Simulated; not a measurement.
## What goes wrong in a band-gap calculation: FeAs2 (Lollingite)

A sound LDA run on FeAs2 (Lollingite) is set beside faulty ones.

Program: an electronic-structure code. Level of theory: DFT, LDA, plane waves, PAW. Results are calculated unless marked as measured.

## (1) Starting point

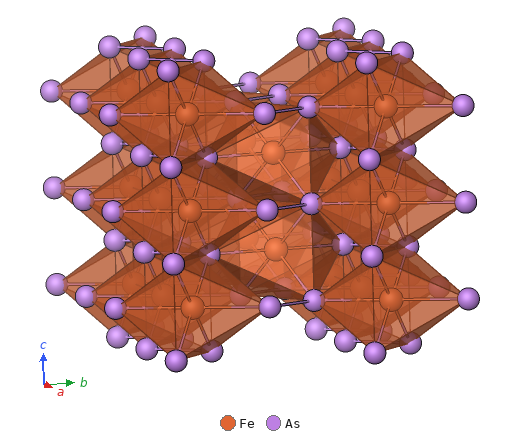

The starting structure, seen slightly off an axis (iron orange, arsenic purple). 2×1×2 cells are drawn. Some periodic images of atoms are drawn too.

The cell and positions come from the Crystallography Open Database and are kept as given unless a step says otherwise. The default PAW set here is soft_2. Its files were made with PBE.

## (2) The sound run: LDA bands

The cheap functional maps the bands first; the places of the edges decide which points the dearer methods must see.

input.yaml

```yaml
crystal:
  lattice:
    - [5.3012, 0.0, 0.0]
    - [0.0, 5.9858, 0.0]
    - [0.0, 0.0, 2.8822]
  atoms:
    - { symbol: Fe, position: [0.0, 0.0, 0.0] }
    - { symbol: Fe, position: [0.5, 0.5, 0.5] }
    - { symbol: As, position: [0.1763, 0.3624, 0.0] }
    - { symbol: As, position: [0.8237, 0.6376, 0.0] }
    - { symbol: As, position: [0.6763, 0.1376, 0.5] }
    - { symbol: As, position: [0.3237, 0.8624, 0.5] }
kpoints:
  mp_grid: { grid: [4, 4, 8] }
  band_path:
    path:
      - [[0.0, 0.0, 0.0], [0.5, 0.0, 0.0], [0.5, 0.5, 0.0], [0.0, 0.5, 0.0], [0.0, 0.0, 0.0], [0.0, 0.0, 0.5], [0.5, 0.0, 0.5], [0.5, 0.5, 0.5], [0.0, 0.5, 0.5], [0.0, 0.0, 0.5]]
      - [[0.5, 0.0, 0.0], [0.5, 0.0, 0.5]]
      - [[0.0, 0.5, 0.0], [0.0, 0.5, 0.5]]
      - [[0.5, 0.5, 0.0], [0.5, 0.5, 0.5]]
    npoints: 10
hamiltonian:
  xc: lda
scf:
  occupations: { method: fermi_dirac, width: 0.02 }
  n_extra_bands: 6
output:
  eigenvalues: true
  forces: true
  stress: true
  write_density: true
  write_potential: true
  elf: true
  volumetric_format: npy
```

On the command line:

```
dft run input.yaml --threads 3 --pin off --max-ram 92160MiB --backend cuda --events-out ev --progress --plain --runs-dir out --devices 1 --max-vram 13GiB
```

Numbers of over 12 decimals in the logs are rounded to 6 here.

The log of the run:

```text
scf.n_extra_bands = 6 over 46 filled bands (N_el = 92.0): the run solves 52 bands
GPUs: using 1 of 1 available (devices: 1).
Engine: dft, x86_64-unknown-linux-gnu
Pseudopotentials: kind: paw
Pseudopotential: Fe, paw, valence charge 16, recommended cutoff 420 eV (normal), Fe.paw
Pseudopotential: As, paw, valence charge 15, recommended cutoff 420 eV (normal), As.paw
Functional definition: SPW92
  exchange = slater_x
  correlation = pw_c
device memory: the entry about to start is reckoned to put 3.5 GiB on a device that reports 49.7 GiB free (of which the cap on the GPU budget leaves the run 13.0 GiB)
GPU FFT provider: cuFFT
GPU libraries: cuBLAS 13.8.2, cuFFT 12.4.0, cuSOLVER 12.3.4
Crystal: 6 atoms, lattice volume = 91.458 Å³
Basis set: ecut = 420 eV, 1781 PW (Γ)
Bands: 52, of which v1, the nominal top of the filled ones, is band 46 counted from 1 (45 counted from 0)
Symmetry: 8 space group operations
Space group: Pnnm (ITA 58), of the structure as read, at distance tolerance 4.5e-5 Å
k-points: 45 of 128
Non-local potential: Fe, projectors of the file, l = 0: 3, l = 1: 2, l = 2: 3, l = 3: 1
Non-local potential: As, projectors of the file, l = 0: 2, l = 1: 2, l = 2: 3, l = 3: 1
PAW form: soft (Blöchl's): semilocal exchange-correlation on the pseudo side does not see the compensation charge
PAW frozen core: Fe, regenerated for the run's functional, and the local potential with it (the file was generated under x = pbe(κ = 0.804, μ = 0.219515), c = pbe(β = 0.066725))
PAW frozen core: As, regenerated for the run's functional, and the local potential with it (the file was generated under x = pbe(κ = 0.804, μ = 0.219515), c = pbe(β = 0.066725))
PAW one-centre angular grid: Fe, 590 points (default); XC on 64 Gauss nodes
PAW one-centre angular grid: As, 590 points (default); XC on 64 Gauss nodes
Initial density: superposition of atomic densities (neutral atoms: chi_scale 0, normalization atom), corrected by the library's trained network
Initial wavefunctions: pseudopotential atomic-orbital guess
GPU buffer pool allocated for 32400 grid points (all kernels)
GPU transforms: local potential and band sums: pruned to the plane-wave sphere, on 36×45×20
Functional: x = slater, c = lda
SCF iter   1: F=—  HF=-27936.834971 eV  |F-HF|=—  |Δ(HF+E_count)|=         —  Δρ=9.14e-3  dr2=3.73e-2  ethr=1.77e-3  ⟨swp⟩=6.1  Hψ=8010  notcnv=0
preconditioner: auto → Resta (q_TF=auto, 2.731 Å⁻¹)  ε∞=13.7  [insulator: Δε(μ)=0.280 eV  Ē_g=6.532 eV  σ=0.020 eV  W_gap=1.00  n_scr=38 (ndim 8)  ℏωp=23.3 eV  f_vac=0.000  D(μ)=0.01/eV (n_scr^D=0)  ε∞_Penn≈13.7]
SCF iter   2: F=—  HF=-27936.828272 eV  |F-HF|=—  |Δ(HF+E_count)|=   6.70e-3  Δρ=3.96e-3  dr2=8.04e-3  ethr=4.06e-5  ⟨swp⟩=2.6  Hψ=3895  notcnv=0
SCF iter   3: F=—  HF=-27936.826044 eV  |F-HF|=—  |Δ(HF+E_count)|=   2.23e-3  Δρ=1.03e-3  dr2=8.75e-4  ethr=8.74e-6  ⟨swp⟩=2.0  Hψ=3409  notcnv=0
SCF iter   4: F=—  HF=-27936.825943 eV  |F-HF|=—  |Δ(HF+E_count)|=   1.01e-4  Δρ=2.66e-4  dr2=7.57e-5  ethr=9.51e-7  ⟨swp⟩=2.0  Hψ=3645  notcnv=0
SCF iter   5: F=—  HF=-27936.825832 eV  |F-HF|=—  |Δ(HF+E_count)|=   1.12e-4  Δρ=1.28e-4  dr2=1.50e-5  ethr=8.23e-8  ⟨swp⟩=2.0  Hψ=3946  notcnv=0
SCF iter   6: F=—  HF=-27936.825829 eV  |F-HF|=—  |Δ(HF+E_count)|=   3.00e-6  Δρ=3.40e-5  dr2=8.53e-7  ethr=1.63e-8  ⟨swp⟩=3.0  Hψ=4115  notcnv=0
SCF iter   7: F=—  HF=-27936.825829 eV  |F-HF|=—  |Δ(HF+E_count)|=   2.47e-8  Δρ=1.44e-5  dr2=1.11e-7  ethr=9.27e-10  ⟨swp⟩=1.2  Hψ=2669  notcnv=0
SCF iter   8: F=-27936.825829 eV  HF=-27936.825829 eV  |F-HF|=1.06e-8  |Δ(HF+E_count)|=   4.57e-8  Δρ=5.99e-6  dr2=1.79e-8  ethr=1.09e-10  ⟨swp⟩=10.1  Hψ=24193  notcnv=0
SCF 1 converged in 8 iterations: F = -27936.825829 eV  dr2 = 1.79e-8
[...]
device memory: the entry about to start is reckoned to put 1.9 GiB on a device that reports 47.8 GiB free (of which the cap on the GPU budget leaves the run 13.0 GiB)
NSCF: frozen V_eff on 124 k-points
SCF converged after 8 iterations
Free energy (F): -27936.825829 eV
Harris-Foulkes:  -27936.825829 eV  (|F-HF|=1.06e-8)
Internal energy: -27936.825803 eV  (E = F + TS)
E sigma→0 (E₀):  -27936.825816 eV
Entropy (-TS):   -0.000025 eV (-0.004 meV/atom)
Fermi energy:    14.369420 eV
--- Per-component energies (eV) ---
  E_band       = -1229.150008
  E_kinetic    = 1130.337801
  E_local      = -10544.478182  (includes V_loc(G=0)·N_el)
  E_nonlocal   = -2220.472614
  E_hartree    = 5362.061762
  E_xc         = -555.830401
  E_vxc        = -629.070088  (∫ρ·V_xc dr)
  E_paw        = -9625.673003  (= ΣΔE_a)
  E_vpaw       = 310.419197  (= ΣTr[D̂ρ^β])
  E_aug_tail   = 0.001579  (compensation charges beyond the density's cutoff)
  E_ewald      = -11491.876738
  E_core_change = 9.103992  (= ΣΔE_core)
  E_smearing   = -0.000025  (= −TS)
  E_closure    = -0.000000  (closes the sum)
  Σ components = -27936.825829   (vs F -27936.825829, Δ=0.00e0)
--- Forces (eV/Å), atoms counted from 1 ---
  atom   1  Fe     0.00000000     0.00000000     0.00000000
  atom   2  Fe    -0.00000000    -0.00000000     0.00000000
  atom   3  As     0.37323006    -0.14743050     0.00000000
  atom   4  As    -0.37323006     0.14743050     0.00000000
  atom   5  As     0.37323006     0.14743050     0.00000000
  atom   6  As    -0.37323006    -0.14743050     0.00000000
  max |Σ_I F_I| component: 5.55e-17 eV/Å
--- Stress (GPa, compression-positive) ---
       -9.811657       0.000000       0.000000
        0.000000      -9.498457       0.000000
        0.000000       0.000000      -8.356048
  P = ⅓ Tr σ = -9.2221 GPa (-92.221 kbar)
--- Band table (eV; the first three rows and the last of 45) ---
  k-point 0: bands = [... 42 lower, 13.6811, 14.0329, 14.0883, 14.1682, 15.8382, 16.7028, 18.4355, 18.9435, ... 2 higher]
  k-point 1: bands = [... 42 lower, 13.6676, 13.8620, 13.9628, 14.0369, 15.1978, 15.9386, 17.1827, 18.1454, ... 2 higher]
  k-point 2: bands = [... 42 lower, 13.5362, 13.6139, 13.6411, 13.8260, 14.4913, 15.2452, 15.8747, 16.6293, ... 2 higher]
  k-point 44: bands = [... 42 lower, 13.4362, 13.4362, 14.2059, 14.2059, 14.8032, 14.8032, 16.6758, 16.6758, ... 2 higher]
```

The job ended after 14 s (1 × NVIDIA H100 80GB HBM3 (shared by 6 runs) with 3 threads of AMD EPYC 7R13 (Zen 3), shared host; peak memory 0.98 GiB; 5.6 s of CPU time).

The column dr2 measures how far the density is from self-consistency, as an energy; F and HF (Harris–Foulkes) agree once it is small.

This step gave:

```
pressure             : -9.222 GPa
filled bands         : 46
gap                  : 0.2385 eV
valence top at       : k = (0.000, 0.500, 0.200)
conduction bottom at : k = (0.000, 0.000, 0.300)
least direct gap     : 0.4331 eV
```

The gap is indirect, with the least direct gap 0.19 eV higher. The pressure of -9 GPa says that this functional would shrink the cell; it is kept.

## (3) Faulty input 1

input.yaml, the sections that differ from step 2:

```yaml
kpoints:
  mp_grid: { grid: [4, 4, 8] }
  band_path:
    path:
      - [0.0, 0.0, 0.0]
      - [0.5, 0.0, 0.0]
      - [0.5, 0.5, 0.0]
      - [0.0, 0.5, 0.0]
      - [0.0, 0.0, 0.5]
      - [0.5, 0.0, 0.5]
      - [0.5, 0.5, 0.5]
      - [0.0, 0.5, 0.5]
      - [0.0, 0.5, 0.2]
      - [0.0, 0.0, 0.3]
      - [0.0, 0.25, 0.25]
    npoints: 1
scf:
  occupations: { method: fermi_dirac, width: 0.05 }
  n_extra_bands: 6
  max_iter: 60
output:
  eigenvalues: true
  forces: true
  stress: true
total_charge: -1
# crystal, hamiltonian: as in step 2
```

The log of the run:

```text
[...]
GPUs: using 1 of 1 available (devices: 1).
[...]
GPU FFT provider: cuFFT
GPU libraries: cuBLAS 13.8.2, cuFFT 12.4.0, cuSOLVER 12.3.4
Crystal: 6 atoms, lattice volume = 91.458 Å³
Basis set: ecut = 420 eV, 1781 PW (Γ)
Bands: 53, of which v1, the nominal top of the filled ones, is band 47 counted from 1 (46 counted from 0)
Symmetry: 8 space group operations
[...]
k-points: 45 of 128
[...]
GPU buffer pool allocated for 32400 grid points (all kernels)
[...]
SCF iter   1: F=—  HF=-27923.555248 eV  |F-HF|=—  |Δ(HF+E_count)|=         —  Δρ=1.37e-1  dr2=1.50e1  ethr=1.77e-3  ⟨swp⟩=5.7  Hψ=8113  notcnv=0
[...]
SCF iter   9: F=-27921.895055 eV  HF=-27921.895055 eV  |F-HF|=6.17e-8  |Δ(HF+E_count)|=   2.31e-7  Δρ=1.36e-5  dr2=7.28e-8  ethr=1.08e-10  ⟨swp⟩=6.0  Hψ=13361  notcnv=0
SCF 1 converged in 9 iterations: F = -27921.895055 eV  dr2 = 7.28e-8
[...]
NSCF: frozen V_eff on 11 k-points
SCF converged after 9 iterations
Free energy (F): -27921.895055 eV
[...]
Internal energy: -27921.856618 eV  (E = F + TS)
E sigma→0 (E₀):  -27921.875837 eV
Entropy (-TS):   -0.038437 eV (-6.406 meV/atom)
Fermi energy:    15.273834 eV
[...]
--- Forces (eV/Å), atoms counted from 1 ---
  atom   1  Fe     0.00000000    -0.00000000     0.00000000
  atom   2  Fe     0.00000000     0.00000000     0.00000000
  atom   3  As     0.56234990    -0.10217621     0.00000000
  atom   4  As    -0.56234990     0.10217621     0.00000000
  atom   5  As     0.56234990     0.10217621     0.00000000
  atom   6  As    -0.56234990    -0.10217621     0.00000000
  max |Σ_I F_I| component: 0.00e0 eV/Å
--- Stress (GPa, compression-positive) ---
      -15.260529       0.000000       0.000000
        0.000000     -15.264891       0.000000
        0.000000       0.000000      -6.851444
  P = ⅓ Tr σ = -12.4590 GPa (-124.590 kbar)
--- Band table (eV; the first three rows and the last of 45) ---
  k-point 0: bands = [... 43 lower, 14.2681, 14.4556, 14.5239, 16.0553, 16.6177, 18.3239, 18.8710, 18.8841, ... 2 higher]
  k-point 1: bands = [... 43 lower, 14.1615, 14.2150, 14.3715, 15.3211, 16.1230, 17.1451, 18.0872, 19.0759, ... 2 higher]
  k-point 2: bands = [... 43 lower, 13.8449, 13.9145, 14.0754, 14.8782, 15.3947, 16.0643, 16.7579, 16.8955, ... 2 higher]
  k-point 44: bands = [... 43 lower, 13.6241, 14.2752, 14.2752, 15.3126, 15.3126, 16.7178, 16.7178, 17.6368, ... 2 higher]
```

The job ended after 12 s (1 × NVIDIA H100 80GB HBM3 (shared by 6 runs) with 3 threads; peak memory 0.95 GiB; 5.2 s of CPU time).

It printed:

```
Fermi energy : 15.27 eV
pressure     : -12.46 GPa
```

Q: What is wrong here?

The run ended normally, though the input holds a fault or crude settings.

The fault: a charged cell. The added or removed charge fills or empties states, and the cell is no longer the neutral crystal; it is another system.

## (4) Faulty input 2

input.yaml, as its differences from that of step 3:

```diff
@@ -31,3 +31,3 @@
 scf:
-  occupations: { method: fermi_dirac, width: 0.05 }
+  occupations: { method: fermi_dirac, width: 0.02 }
   n_extra_bands: 6
@@ -38,2 +38,3 @@
   stress: true
-total_charge: -1
+basis:
+  ecutwfc: 60
```

The log of the run:

```text
Warning: basis.ecutwfc = 60 eV is below the records' recommended 420 eV, and the density's cutoff is lower with it unless basis.ecutrho_ratio is high enough to keep the records' density cutoff: compare with a run at a higher cutoff
[...]
GPUs: using 1 of 1 available (devices: 1).
[...]
GPU FFT provider: cuFFT
GPU libraries: cuBLAS 13.8.2, cuFFT 12.4.0, cuSOLVER 12.3.4
Crystal: 6 atoms, lattice volume = 91.458 Å³
Basis set: ecut = 60 eV, 95 PW (Γ)
Bands: 52, of which v1, the nominal top of the filled ones, is band 46 counted from 1 (45 counted from 0)
Symmetry: 8 space group operations
[...]
k-points: 45 of 128
[...]
GPU buffer pool allocated for 1920 grid points (all kernels)
GPU transforms: local potential and band sums: the whole-box path, slower on large boxes, on 15×15×8 (no pruned transform is built for box sides of 8 points)
[...]
SCF iter   1: F=—  HF=-25988.211728 eV  |F-HF|=—  |Δ(HF+E_count)|=         —  Δρ=2.07e0  dr2=2.68e3  ethr=1.77e-3  ⟨swp⟩=5.3  Hψ=11395  notcnv=0
[...]
SCF iter   8: F=-23206.847211 eV  HF=-23206.847211 eV  |F-HF|=3.16e-9  |Δ(HF+E_count)|=   5.40e-7  Δρ=2.31e-6  dr2=5.47e-9  ethr=1.09e-10  ⟨swp⟩=10.0  Hψ=15149  notcnv=0
SCF 1 converged in 8 iterations: F = -23206.847211 eV  dr2 = 5.47e-9
[...]
SCF converged after 8 iterations
Free energy (F): -23206.847211 eV
[...]
Internal energy: -23206.846252 eV  (E = F + TS)
E sigma→0 (E₀):  -23206.846732 eV
Entropy (-TS):   -0.000959 eV (-0.160 meV/atom)
Fermi energy:    22.718407 eV
[...]
--- Forces (eV/Å), atoms counted from 1 ---
  atom   1  Fe     0.00000000     0.00000000     0.00000000
  atom   2  Fe    -0.00000000     0.00000000     0.00000000
  atom   3  As    21.42436890     5.42202970     0.00000000
  atom   4  As   -21.42436890    -5.42202970     0.00000000
  atom   5  As    21.42436890    -5.42202970     0.00000000
  atom   6  As   -21.42436890     5.42202970     0.00000000
  max |Σ_I F_I| component: 3.55e-15 eV/Å
--- Stress (GPa, compression-positive) ---
    -1194.992200       0.000000       0.000000
        0.000000   -1138.051013       0.000000
        0.000000       0.000000    -903.612670
  P = ⅓ Tr σ = -1078.8853 GPa (-10788.853 kbar)
--- Band table (eV; the first three rows and the last of 45) ---
  k-point 0: bands = [... 42 lower, 16.4890, 16.5072, 18.3010, 18.8699, 20.6055, 23.2469, 24.4675, 25.8651, ... 2 higher]
  k-point 1: bands = [... 42 lower, 17.1292, 18.2811, 18.3927, 20.0306, 21.8315, 23.9826, 25.7549, 26.0849, ... 2 higher]
  k-point 2: bands = [... 42 lower, 15.9582, 18.6565, 19.3286, 21.7799, 22.0775, 24.9845, 25.0231, 25.5121, ... 2 higher]
  k-point 44: bands = [... 42 lower, 15.7526, 15.7526, 22.7656, 22.7656, 24.1929, 24.1929, 25.7384, 25.7384, ... 2 higher]
```

The job ended after 7.4 s (1 × NVIDIA H100 80GB HBM3 (shared by 6 runs) with 3 threads; peak memory 0.93 GiB).

It printed:

* Fermi energy: 22.72 eV
* pressure: -1079 GPa
* gap: -3.611 eV
* least direct gap: 0.04685 eV

Q: What is wrong here?

The run ended normally, though the input holds a fault or crude settings.

The fault: cutoff far too low. The basis can't hold the pseudo-orbitals, so levels and energy are far off. The gap by band count reads -3.61 eV (the bands overlap) against 0.24 eV.

[end of part 1 of 2]

[Paths, hosts, dates, memory and timing lines, banners, echoed tables and standing remarks are left out of the program output.]

[Logs are printed without paths, hosts, clocks, repeated set-up lines and the standing remarks that a program may print on its own settings, such as how far it seeks lower states.]

[Runs of the session that timed out or met a known fault of the program may be left out.]

[Cells called generated may have been cut or substituted from an entry of the Crystallography Open Database or the Materials Project.]

[Hosts, paths, dates, database ids (printed as entryN), source tags and the programs' standing remarks are cut or masked in the printed files.]
